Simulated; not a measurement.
# Native defects of ZrO₂ and their charge

Native defects in ZrO₂ (P2₁/c): an O vacancy (V_O(1)); an O interstitial (O_i), placed in a void with 6 neighbours; an O vacancy (V_O(2)). All were run with r²SCAN. Each line is the lowest formation energy of one defect, its slope the charge, its dots the transition levels.

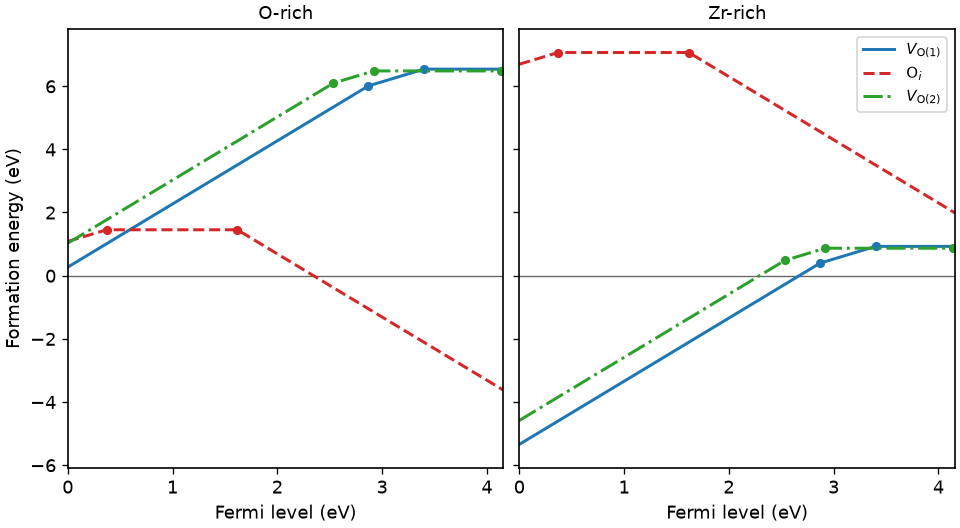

Under O-rich conditions the cheapest of these three at the valence edge is V_O(1) (+2, 0.27 eV) and at the conduction edge O_i (−2, −3.63 eV). Under Zr-rich conditions the cheapest of these three at the valence edge is V_O(1) (+2, −5.34 eV) and at the conduction edge V_O(2) (−1, 0.85 eV). Antisites weren't run.

| defect | charge states | transition levels above the valence edge (eV) |
| --- | --- | --- |
| V_O(1) | +2 to −1 | +2/+1 at 2.87 and +1/0 at 3.40 |
| O_i | +1 to −2 | +1/0 at 0.37 and 0/−2 at 1.62 |
| V_O(2) | +2 to −1 | +2/+1 at 2.54, +1/0 at 2.92 and 0/−1 at 4.14 |

Charged states carry finite-size corrections of up to 0.19 eV. Levels within about 0.2 eV of a band edge can't be told from shallow ones in a cell of 96 atoms. Where a line runs below zero the crystal would take up the defect until the Fermi level has moved. The gap is 4.16 eV in r²SCAN, as a rule still less than the measured one. Each limit is set by that element alone; where another compound of these elements is stable, the true range is narrower.

Values given without a source come from calculations.

Measured cost of this study's runs, whether or not they are used above, on shared hosts:

| run | level | formula | atoms | charge | k-mesh | cutoff | hardware | runs | wall time |
| --- | --- | --- | --- | --- | --- | --- | --- | --- | --- |
| SCF | r2SCAN | ZrO2 | 12 to 96 | 0 | 1×1×1 to 6×6×5 | 500 eV | 8 threads of Arm Neoverse V1 | 2 | 10 to 14 s each |
| relaxation of atoms | r2SCAN | ZrO2; Zr32O63 | 95 to 96 | 0 to +2 | 1×1×1 | 500 eV | 8 threads of Arm Neoverse V1 | 4 | 32 s to 4 min each |
| relaxation of atoms | r2SCAN, spin-polarised | Zr32O63 | 95 | -1 to +1 | 1×1×1 | 500 eV | 8 threads of Arm Neoverse V1 | 2 | 7.8 to 18 min each |
| relaxation of atoms and bands | r2SCAN | ZrO2 | 12 | 0 | 2×2×2 | 500 eV | 8 threads of Arm Neoverse V1 | 1 | 40 s |
| SCF and fields at the nuclei, from a saved state | r2SCAN, spin-polarised | Zr32O63 | 95 | -1 to +1 | 2×2×2 | 500 eV | 8 threads of Arm Neoverse V1 | 2 | 6 to 8.3 min each |
| SCF, from a saved state | r2SCAN | Zr32O63 | 95 | 0 to +2 | 2×2×2 | 500 eV | 8 threads of Arm Neoverse V1 | 5 | 3 to 4 min each |
| SCF and bands | r2SCAN | ZrO2 | 12 | 0 | 4×4×4 | 500 eV | 8 threads of Arm Neoverse V1 | 1 | 24 s |
| place-levels (post-processing) | r2SCAN | Zr32O63 | 95 | 0 | – | – | 8 threads of Arm Neoverse V1 | 1 | 0.57 s |
| cell relaxation | r2SCAN | ZrO2 | 12 | 0 | 6×6×5 | 500 eV | 1 × NVIDIA GB200 (shared by up to 2 runs) with 32 threads of Arm Neoverse V2 | 1 | 6.8 s |
| SCF | r2SCAN | ZrO2 | 12 to 96 | 0 | 1×1×1 to 6×6×5 | 500 eV | 1 × NVIDIA GB200 (shared by up to 2 runs) with 32 threads of Arm Neoverse V2 | 2 | 1.7 to 1.9 s each |
| relaxation of atoms | r2SCAN | ZrO2; Zr32O65 | 96 to 97 | -2 to 0 | 1×1×1 | 500 eV | 1 × NVIDIA GB200 (shared by up to 2 runs) with 32 threads of Arm Neoverse V2 | 4 | 3 to 17 s each |
| relaxation of atoms | r2SCAN, spin-polarised | Zr32O65 | 97 | -2 to +1 | 1×1×1 | 500 eV | 1 × NVIDIA GB200 (shared by up to 2 runs) with 32 threads of Arm Neoverse V2 | 4 | 12 to 27 s each |
| relaxation of atoms and bands | r2SCAN | ZrO2 | 12 | 0 | 2×2×2 | 500 eV | 1 × NVIDIA GB200 (shared by up to 2 runs) with 32 threads of Arm Neoverse V2 | 1 | 5 s |
| SCF, from a saved state | r2SCAN | Zr32O65 | 97 | -2 to 0 | 2×2×2 | 500 eV | 1 × NVIDIA GB200 (shared by up to 2 runs) with 32 threads of Arm Neoverse V2 | 6 | 4.1 to 5.5 s each |
| SCF and fields at the nuclei, from a saved state | r2SCAN, spin-polarised | Zr32O65 | 97 | -2 to +1 | 2×2×2 | 500 eV | 1 × NVIDIA GB200 (shared by up to 2 runs) with 32 threads of Arm Neoverse V2 | 4 | 11 to 13 s each |
| SCF and bands | r2SCAN | ZrO2 | 12 | 0 | 4×4×4 | 500 eV | 1 × NVIDIA GB200 (shared by up to 2 runs) with 32 threads of Arm Neoverse V2 | 1 | 3.7 s |
| place-levels (post-processing) | r2SCAN | Zr32O65 | 97 | 0 | – | – | 32 threads of Arm Neoverse V2 | 1 | 0.61 s |
| relaxation of atoms | r2SCAN, spin-polarised | Zr32O63 | 95 | -1 to +1 | 1×1×1 | 500 eV | 8 threads of Arm Neoverse V2 | 2 | 4.4 to 10 min each |
| relaxation of atoms | r2SCAN | Zr32O63 | 95 | 0 to +2 | 1×1×1 | 500 eV | 8 threads of Arm Neoverse V2 | 2 | 2.1 to 2.3 min each |
| relaxation of atoms and bands | r2SCAN | ZrO2 | 12 | 0 | 2×2×2 | 500 eV | 8 threads of Arm Neoverse V2 | 1 | 27 s |
| SCF and fields at the nuclei, from a saved state | r2SCAN, spin-polarised | Zr32O63 | 95 | -1 to +1 | 2×2×2 | 500 eV | 8 threads of Arm Neoverse V2 | 2 | 4.3 to 5.6 min each |
| SCF, from a saved state | r2SCAN | Zr32O63 | 95 | 0 to +2 | 2×2×2 | 500 eV | 8 threads of Arm Neoverse V2 | 5 | 2 to 2.3 min each |
| SCF and bands | r2SCAN | ZrO2 | 12 | 0 | 4×4×4 | 500 eV | 8 threads of Arm Neoverse V2 | 1 | 19 s |
| place-levels (post-processing) | r2SCAN | Zr32O63 | 95 | 0 | – | – | 8 threads of Arm Neoverse V2 | 1 | 0.48 s |

Each time is that of one step. Some steps read the files of earlier runs, which need not all be listed here.
